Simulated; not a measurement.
## InSe: single-point calculation

- system: InSe (4 atoms in the cell)
- method: DFT r2SCAN, scalar-relativistic, plane waves, PAW, no spin polarisation

The structure derives from an entry of the Crystallography Open Database. Figures and captions count atoms from 1; the log counts them from 0 in places.

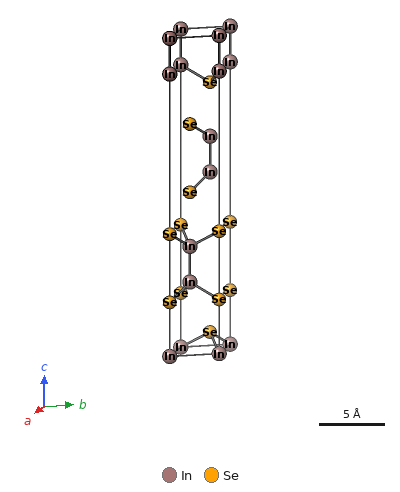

The structure as given in the input (ball-and-stick view of the cell 3 times as large as that of the calculation, set on its symmetry axes, seen slightly off an axis). Near neighbours in the crystal (not all of them lie inside the picture): In has 1 In at 2.80 Å and 3 Se at 2.64 Å; Se has 3 In at 2.64 Å.

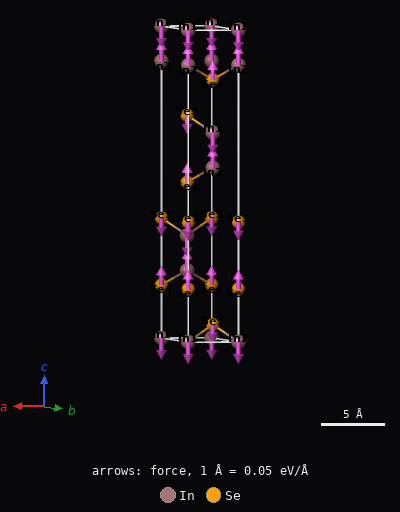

Forces on the atoms as pink arrows (ball-and-stick view of the cell 3 times as large as that of the calculation, set on its symmetry axes, seen at an oblique angle; atoms are numbered from 1 in the order of the input). The largest act on In1 (0.09 eV/Å); In2 (0.08 eV/Å); Se4 (0.08 eV/Å); Se3 (0.07 eV/Å). The geometry is not a stationary point of this energy.

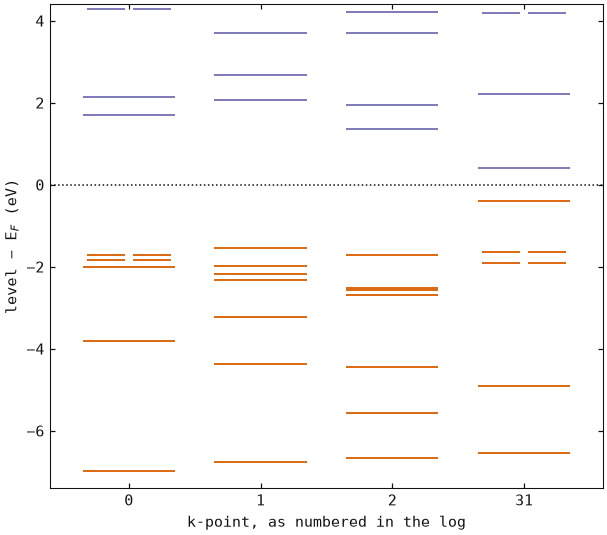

Kohn–Sham levels near the Fermi level (dotted) at the few k-points that the log prints; levels within 0.02 eV of each other stand side by side. Among these points the highest filled and lowest empty levels are 0.82 eV apart, which is the gap on the mesh.

These pictures come from the run below.

**The input**
```yaml
crystal:
  lattice:
    - [1.9999996503, 1.1547003365, 8.31667]
    - [-1.9999996503, 1.1547003365, 8.31667]
    - [0.0, -2.309400673, 8.31667]
  atoms:
    - { symbol: In, position: [0.0, 0.0, 0.0] }
    - { symbol: In, position: [0.1122, 0.1122, 0.1122] }
    - { symbol: Se, position: [0.6155, 0.6155, 0.6155] }
    - { symbol: Se, position: [0.83, 0.83, 0.83] }
basis:
  ecutwfc: 500
kpoints:
  mp_grid: { grid: [6, 6, 6] }
hamiltonian:
  xc: r2scan
scf:
  occupations: { method: gaussian, width: 0.1 }
output:
  forces: true
  stress: true
  eigenvalues: true
```

Command:
```bash
dft run input.yaml --threads 1 --pin off --max-ram 2560MiB --backend cpu --events-out ev --progress --plain --runs-dir out
```

**Log**
```
basis.fft_grid_basis auto: the FFT boxes are laid along the combinations [[1, 0, -1], [0, 1, -1], [0, 0, 1]] of the cell's own vectors, 4.000, 4.000 and 8.631 Å long. The dense box has 30×30×64 points. Along the cell's own vectors, as sized, it would have 64×64×64, 4.55 times as many. Of the 6 symmetry operations that the crystal satisfies within crystal.symmetry.tolerance (time reversal apart; of a slab, those that keep its plane) the dense box along the cell's own vectors carries 6, and the one as laid loses 4 of those. basis.fft_grid_basis: typed keeps the cell's own vectors: state it where this run's energies or levels are differenced outside the engine with another run's, or held beside a run that keeps those vectors.
Engine: dft, x86_64-unknown-linux-gnu
Pseudopotentials: kind: paw
Pseudopotential: In, paw, valence charge 13, recommended cutoff 500 eV (meta_gga), In.paw
Pseudopotential: Se, paw, valence charge 16, recommended cutoff 500 eV (meta_gga), Se.paw
Functional definition: r2SCAN
  parameter k0 = 0.174
  parameter k1 = 0.065
  parameter a1 = 4.9479
  exchange = r2scan_x(k0 = k0, k1 = k1, a1 = a1)
  correlation = r2scan_c
Crystal: 4 atoms, lattice volume = 115.239 Å³
Basis set: ecut = 500 eV, 2947 PW (Γ), FFT grids on a1−a3, a2−a3, a3, exchange–correlation on 120×120×256 points (64 copies of the dense FFT grid, shifted against one another)
Bands: 35, of which v1, the nominal top of the filled ones, is band 29 counted from 1 (28 counted from 0)
Symmetry: 6 space group operations
Space group: R3m (ITA 160), of the structure as read, at distance tolerance 4.9e-5 Å
k-points: 32 of 216 (time reversal used)
Non-local potential: In, projectors of the file, l = 0: 2, l = 1: 2, l = 2: 2, l = 3: 2
Non-local potential: Se, projectors of the file, l = 0: 2, l = 1: 2, l = 2: 3, l = 3: 1
PAW form: soft (Blöchl's): semilocal exchange-correlation on the pseudo side does not see the compensation charge
PAW frozen core: In, regenerated for the run's functional (the file was generated under x = pbe(κ = 0.804, μ = 0.2195149727645171), c = pbe(β = 0.06672455060314922))
PAW frozen core: Se, regenerated for the run's functional (the file was generated under x = pbe(κ = 0.804, μ = 0.2195149727645171), c = pbe(β = 0.06672455060314922))
PAW one-centre angular grid: In, 590 points (default); XC on 289 of its mesh's 2783 points in the sphere
PAW one-centre angular grid: Se, 590 points (default); XC on 160 Gauss nodes
Initial density: superposition of atomic densities (neutral atoms: chi_scale 0, normalization atom), corrected by the library's trained network
Initial wavefunctions: pseudopotential atomic-orbital guess
Functional: x = r2scan, c = r2scan; τ floored in thin density (d = 2e-4 eV/Å³)
SCF iter   1: F=—  HF=-22182.563799 eV  |F-HF|=—  |Δ(HF+E_count)|=         —  Δρ=6.10e-3  dr2=3.29e-2  dr2_τ=1.58e-2  ethr=1.77e-3  ⟨swp⟩=6.6  Hψ=4770  notcnv=0
preconditioner: auto → Resta (q_TF=auto, 2.433 Å⁻¹)  ε∞=3.1  [insulator: Δε(μ)=0.797 eV  Ē_g=14.786 eV  σ=0.100 eV  W_gap=1.00  n_scr=30 (ndim 8)  ℏωp=21.3 eV  f_vac=0.076  D(μ)=0.00/eV (n_scr^D=0)  ε∞_Penn≈3.1]
SCF iter   2: F=—  HF=-22182.576355 eV  |F-HF|=—  |Δ(HF+E_count)|=   1.26e-2  Δρ=2.48e-3  dr2=5.12e-3  dr2_τ=2.40e-4  ethr=5.68e-5  ⟨swp⟩=2.0  Hψ=2137  notcnv=0  defer=37
SCF iter   3: F=—  HF=-22182.576660 eV  |F-HF|=—  |Δ(HF+E_count)|=   3.05e-4  Δρ=7.20e-4  dr2=5.07e-4  dr2_τ=1.40e-5  ethr=8.83e-6  ⟨swp⟩=2.2  Hψ=1645  notcnv=0  defer=5
automatic band count: iteration 3 solves 34 bands in place of 35: the levels show a gap, and the empty bands left out lie too high to hold charge; the band table lists the bands solved (type scf.n_extra_bands for more)
SCF iter   4: F=—  HF=-22182.576758 eV  |F-HF|=—  |Δ(HF+E_count)|=   9.83e-5  Δρ=1.68e-4  dr2=3.75e-5  dr2_τ=1.54e-6  ethr=8.74e-7  ⟨swp⟩=3.0  Hψ=2011  notcnv=0  defer=5
SCF iter   5: F=—  HF=-22182.576765 eV  |F-HF|=—  |Δ(HF+E_count)|=   6.69e-6  Δρ=5.54e-5  dr2=4.96e-6  dr2_τ=1.25e-7  ethr=6.47e-8  ⟨swp⟩=2.0  Hψ=2011  notcnv=0  defer=5
SCF iter   6: F=—  HF=-22182.576767 eV  |F-HF|=—  |Δ(HF+E_count)|=   1.60e-6  Δρ=1.65e-5  dr2=6.19e-7  dr2_τ=1.31e-8  ethr=8.56e-9  ⟨swp⟩=2.0  Hψ=1623  notcnv=0  defer=5
SCF iter   7: F=-22182.576767 eV  HF=-22182.576767 eV  |F-HF|=1.76e-8  |Δ(HF+E_count)|=   2.56e-7  Δρ=4.92e-6  dr2=3.89e-8  dr2_τ=2.62e-9  ethr=1.72e-10  ⟨swp⟩=6.8  Hψ=4476  notcnv=0
SCF 1 converged in 7 iterations: F = -22182.576767 eV  dr2 = 3.89e-8
  greatest PAW one-centre occupation: 1.000 electrons in one spin orbital (limit 2), on the Se atom at site 3 (counted from 0), in its partial waves of l = 2
SCF converged after 7 iterations
Free energy (F): -22182.576767 eV
Harris-Foulkes:  -22182.576767 eV  (|F-HF|=1.76e-8)
Internal energy: -22182.576767 eV  (E = F + TS)
E sigma→0 (E₀):  -22182.576767 eV
Fermi energy:    7.696287 eV
--- Per-component energies (eV) ---
  E_band       = -944.288886
  E_kinetic    = 723.469425
  E_local      = -7845.921519  (includes V_loc(G=0)·N_el)
  E_nonlocal   = -454.873387
  E_hartree    = 3622.619471
  E_xc         = -598.181367
  E_vxc        = -424.378593  (∫ρ·V_xc dr)
  E_paw        = -12219.653527  (= ΣΔE_a)
  E_vpaw       = -212.945520  (= ΣTr[D̂ρ^β])
  E_aug_tail   = -0.000398  (compensation charges beyond the density's cutoff)
  E_vtau       = 25.126694  (kinetic-family band-sum trace: ∫τ·v_τ [+ j·A + Jᵃ·Aᵃ] dr)
  E_ewald      = -5408.437017
  E_core_change = -1.598449  (= ΣΔE_core)
  E_smearing   = -0.000000  (= −TS)
  E_closure    = -0.000000  (closes the sum)
  Σ components = -22182.576767   (vs F -22182.576767, Δ=0.00e0)
--- Forces (eV/Å), atoms counted from 1 ---
  atom   1  In    -0.00000000    -0.00000000     0.08786250
  atom   2  In     0.00000000     0.00000000    -0.08420877
  atom   3  Se     0.00000000    -0.00000000     0.07422383
  atom   4  Se     0.00000000     0.00000000    -0.07788792
  max |Σ_I F_I| component: 1.04e-5 eV/Å
--- Stress (GPa, compression-positive) ---
        1.464327       0.000000       0.000000
        0.000000       1.464327      -0.000000
       -0.000000      -0.000000       0.849130
  P = ⅓ Tr σ = 1.2593 GPa (12.593 kbar)
--- Band table (eV; the first three rows and the last of 32) ---
  k-point 0: bands = ["-40.9954", "-40.9954", "-40.9926", "-40.9926", "-40.9692", "-40.9692", "-40.9678", "-40.9678", "-40.9583", "-40.9574", "-8.1064", "-7.9185", "-7.9185", "-7.8350", "-7.8350", "-7.8146", "-7.8146", "-7.6272", "-7.6272", "-7.6199", "-6.8372", "-6.3516", "0.7190", "3.8834", "5.6774", "5.8523", "5.8523", "5.9848", "5.9848", "9.3932", "9.8465", "11.9686", "11.9686", "12.8466"]
  k-point 1: bands = ["-40.9954", "-40.9954", "-40.9925", "-40.9925", "-40.9692", "-40.9692", "-40.9678", "-40.9678", "-40.9583", "-40.9574", "-8.1199", "-8.0078", "-7.9444", "-7.9134", "-7.8218", "-7.8149", "-7.8010", "-7.6708", "-7.6297", "-7.5405", "-6.5229", "-6.0943", "0.9295", "3.3162", "4.4563", "5.3801", "5.5220", "5.7045", "6.1544", "9.7617", "10.3717", "11.3957", "12.1916", "12.2177"]
  k-point 2: bands = ["-40.9954", "-40.9952", "-40.9925", "-40.9923", "-40.9693", "-40.9692", "-40.9679", "-40.9678", "-40.9582", "-40.9573", "-8.2188", "-8.0971", "-8.0412", "-7.9105", "-7.8365", "-7.7749", "-7.7657", "-7.6907", "-7.6339", "-7.4800", "-5.8767", "-5.5649", "1.0341", "2.1364", "3.2524", "5.0040", "5.1204", "5.1848", "5.9847", "9.0506", "9.6476", "11.3937", "11.9138", "12.3579"]
  k-point 31: bands = ["-40.9954", "-40.9954", "-40.9926", "-40.9926", "-40.9692", "-40.9692", "-40.9678", "-40.9678", "-40.9583", "-40.9574", "-8.1061", "-7.9188", "-7.9188", "-7.8349", "-7.8349", "-7.8146", "-7.8146", "-7.6320", "-7.6271", "-7.6271", "-6.6820", "-6.5158", "1.1411", "2.7911", "5.7809", "5.7809", "6.0642", "6.0642", "7.2879", "8.1047", "9.8974", "11.8717", "11.8717", "13.3469"]
```

**Summary**

| quantity | value |
| --- | --- |
| outcome | converged |
| space group (tolerance 0.01 Å) | R3m (160) |
| electrons treated | 58 |
| free energy | −22182.5768 eV |
| Fermi energy | 7.696 eV |
| gap on the k-point mesh | 0.82 eV |
| pressure | 1.26 GPa |
| largest force (length of the vector) | 0.088 eV/Å |
| hardware | 1 thread of Intel Xeon @ 2.50GHz (Skylake/Cascade Lake), 189 GiB of memory available, shared host |
| wall time | 56 s |
| peak memory | 0.62 GiB |
